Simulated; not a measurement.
## Electronic structure of BN in real space

The calculation's input:

```
crystal:
  lattice:
    - [1.3609532082, 1.1644395736, 3.1390502028]
    - [-1.1208715472, 1.1644395736, 3.0391250029]
    - [0.1200408305, -0.9848837123, 2.7661242798]
  atoms:
    - { symbol: B, position: [3.6911e-05, 3.6911e-05, 3.6911e-05] }
    - { symbol: "N", position: [0.332396089, 0.332396089, 0.332396089] }
basis:
  ecutwfc: 520.0
kpoints:
  mp_grid: { grid: [12, 12, 12] }
hamiltonian:
  xc: lda
  pseudopotentials: { kind: paw, paw: { folder: soft_1 } }
  dispersion: d3bj
scf:
  occupations: { method: gaussian, width: 0.05 }
output:
  forces: true
  stress: true
  eigenvalues: true
  write_density: true
  write_potential: true
  elf: true
  volumetric_format: npy
```

Command:

```sh
dft run input.yaml --threads 1 --pin off --max-ram 2048MiB --backend cpu --events-out ev --progress --plain --runs-dir out
```

Below, planes, directions and counts refer to the conventional cell (a = 2.48 Å, b = 2.50 Å, c = 2.94 Å, α = 78.12°, β = 85.49°, γ = 60.51°).

Space group P1; a structure from a database of computed crystals, not necessarily the ambient phase; changed on purpose from its base cell (engineering shear strain xz -0.2200, engineering shear strain yz -0.2200); computed pressure about −3 GPa in this cell; PAW files of the earlier set (soft_1).

All numbers below come from DFT LDA+D3(BJ), scalar-relativistic, plane waves, PAW.

In a PAW calculation such maps are meaningful between the atoms, not at the nuclei.

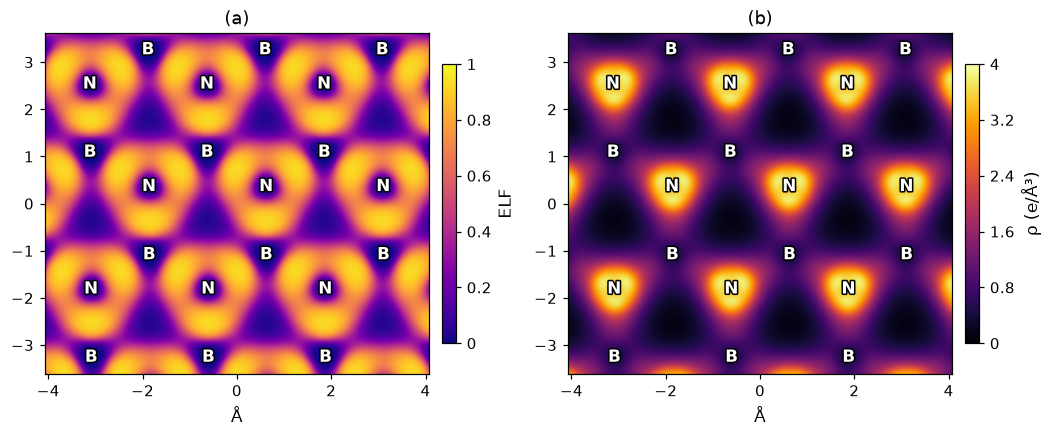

Figure 1. (a) ELF; (b) valence electron density on the (001) plane of the conventional cell.

Question: Interpret the plot.

Answer:
- The plane passes through B and N nuclei.
- B–N (1.45 Å): ρ is about 1.8 e/Å³ halfway; the ELF peaks at about 0.95 between the atoms; a polar covalent bond.
- Between the atoms the lowest density in this plane is 0.15 e/Å³.

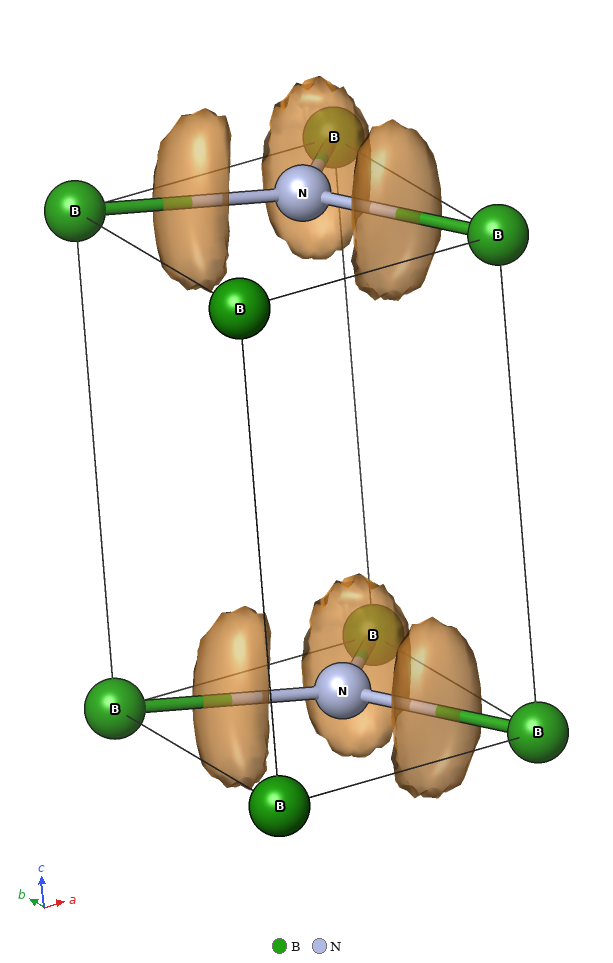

Figure 2. Isosurface of the ELF at 0.85 (orange), seen slightly off an axis. Core shells and regions of very low density are left out. Sticks mark near contacts.

Question: Where are the electrons localised?

Answer: The ELF exceeds this value in three regions between bonded B–N atoms (shared pairs), counted in one cell of 2 atoms. Any copies at cell faces, edges or corners count once. Along the contacts the grid gives the following. B–N (1.43 Å): the ELF peaks at about 0.95 between the atoms; a shared but strongly polarised pair.

Question: Metal or insulator at this level of theory?

Answer: It is gapped, with a Kohn–Sham gap of 1.9 eV on the k-point mesh, an upper bound to the gap of this method.

Time and hardware: the LDA+D3(BJ) single point behind this (2 atoms in its input) needed 26 s on one thread of AMD EPYC 7R43 (Zen 3), with a peak memory of 0.51 GiB. The host was shared, and the program was a development build.
